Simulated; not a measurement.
# Atoms in AgI

AgI, tetragonal, space group P4/nmm (No. 129), with a = 4.233 Å and c = 6.224 Å. The picture shows the structure after relaxing cell and atoms with LDA.

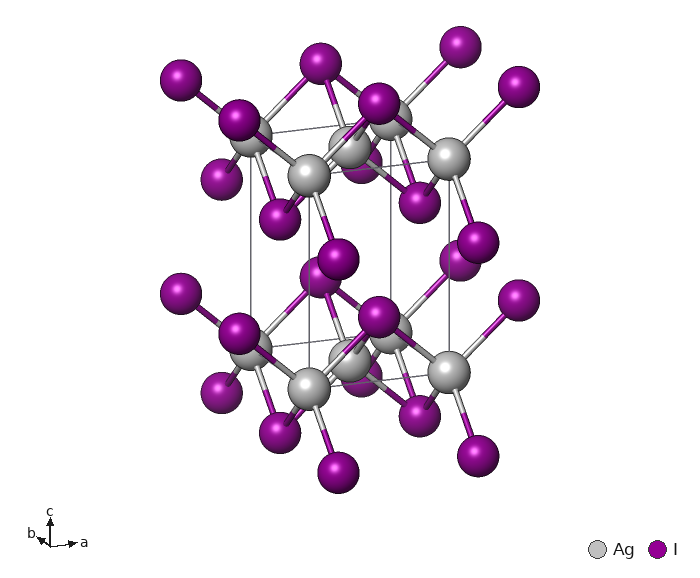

Thin lines mark the conventional cell. Atoms beyond the cell are drawn where they complete the neighbours of those inside.

Each Ag has four I neighbours, 2.82 Å away, at the corners of a distorted tetrahedron. The AgI₄ tetrahedra share edges and corners with one another. Each I is bound to four Ag. The bonds drawn link the atoms into layers; none run from one layer to the next.

The conventional cell holds 2 formula units in 111.5 Å³, which makes a density of 6.99 g/cm³.

Measured cost: 27 s on 4 threads of Arm Neoverse V2, shared host (cell relaxation, LDA, AgI, 4 atoms, charge +0.16, k-mesh 8×8×6, cutoff 420 eV).
